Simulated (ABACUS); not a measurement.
System: Rh, space group Fm-3m (No. 225).

Input of the run:
```
INPUT_PARAMETERS
suffix              Rh
calculation         scf
basis_type          lcao
pseudo_dir          ./
orbital_dir         ./
symmetry            1
dft_functional      pbe
ecutwfc             100
pseudo_rcut         10
nspin               1
nbands              13
ks_solver           genelpa
smearing_method     fd
smearing_sigma      0.00367493
scf_thr             1e-07
scf_nmax            100
mixing_type         broyden
mixing_beta         0.7
cal_force           1
cal_stress          1
out_mul             1
```

Launched with:
```bash
OMP_NUM_THREADS=1 mpirun -np 4 abacus > log
```

Computed with ABACUS 3.10.1: DFT in plane waves or numerical atomic orbitals with pseudopotentials, no spin polarisation; energies at scaled volumes of the given cell, shape and fractions fixed, counted from the fit's minimum, third-order Birch-Murnaghan fit. Level: PBE.

```
         setting                                value
          k mesh                             11×11×11
     occupations                          Fermi–Dirac
  smearing width                              0.05 eV
      potentials  PseudoDojo NC SR 0.4.1 PBE standard
     wave cutoff                              1361 eV
  density cutoff                              5442 eV
program settings                           basis TZDP
```

Predict the energy against volume. The volume takes the values 12.85, 13.40, 13.94, 14.49 Å³/atom.

A third-order Birch–Murnaghan fit gives V0 = 14.11 Å³/atom, B0 = 262 GPa and B′ = 4.6. The energy is 109 meV/atom at volume 12.85 Å³/atom and 8 meV/atom at 14.49 Å³/atom; the lowest computed point is at volume 13.94 Å³/atom (2 meV/atom), and no other minimum shows among the points.

```tsv
volume (Å³/atom)	energy (meV/atom)
12.85	109
13.40	32
13.94	2
14.49	8
```

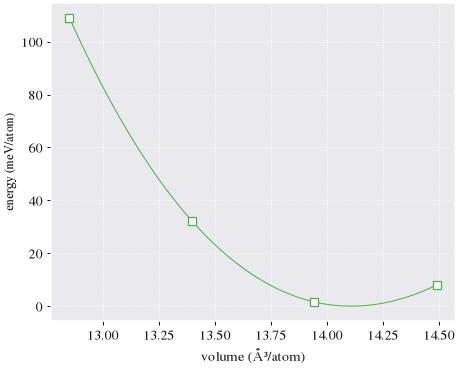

Limits of the calculation: home made orbitals.

Run times: 5 timed runs behind this (PBE equation of state) took 4.5 to 27 s of wall time each (median 7.2 s), on 4 MPI ranks of AMD EPYC 7R13 (Zen 3). The hosts were shared with other jobs, which can slow a run.
